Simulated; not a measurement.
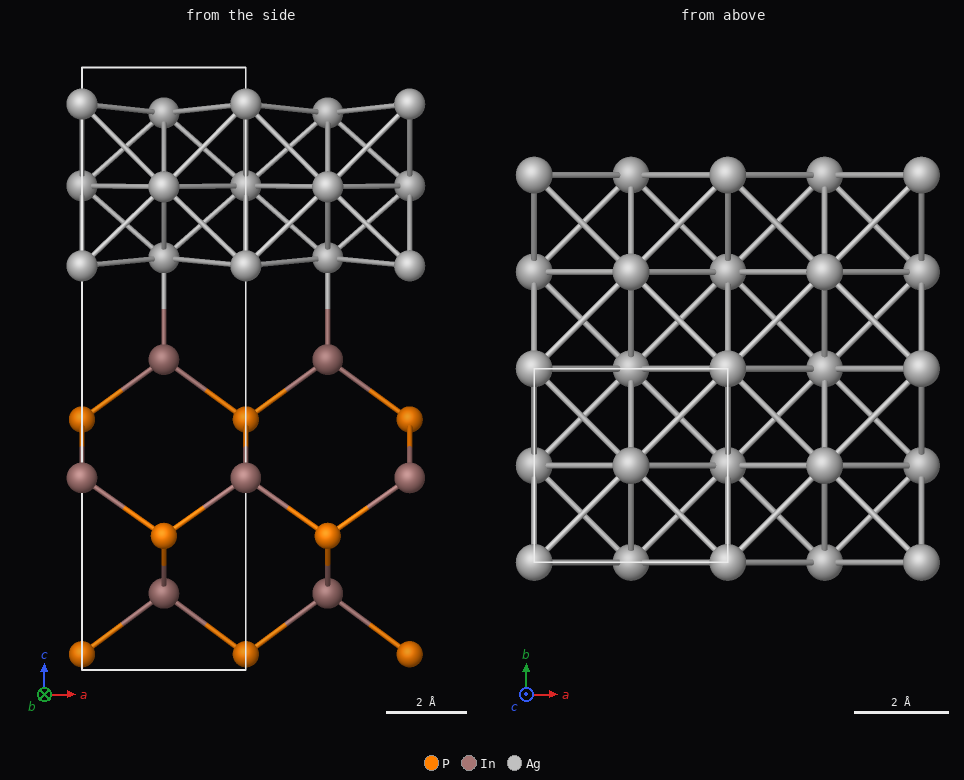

A ball-and-stick picture of a periodic stack of two materials, seen from the side and from above; the box is the simulation cell in a reduced setting, and 2×2 cells are drawn in the plane (a layer on the cell's face shows at both ends).

### Which materials form the stack, and in what orientation?

InP (1 0 0) (F-43m, 6 atoms) and Ag (1 0 0) (Fm-3m, 6 atoms).

### Give the in-plane cell and the period of the stack.

The in-plane vectors are 4.12 and 4.12 Å long, those of InP, to which Ag is strained; the stack repeats after 15.2 Å.

The atoms and the stacking vector were relaxed with DFT LDA, scalar-relativistic, plane waves, PAW, the in-plane cell held. The two parents, named as they started, are listed structures, not always the stable forms, and thin layers can change their stacking on relaxation.

Timing: the LDA cell relaxation behind this (12 atoms in its input) took 6.5 min (wall time) on 4 threads of Intel Xeon Platinum 8259CL (Skylake/Cascade Lake), with a peak memory of 1.5 GiB. The host was shared, so the time is rough. The program was a development build.
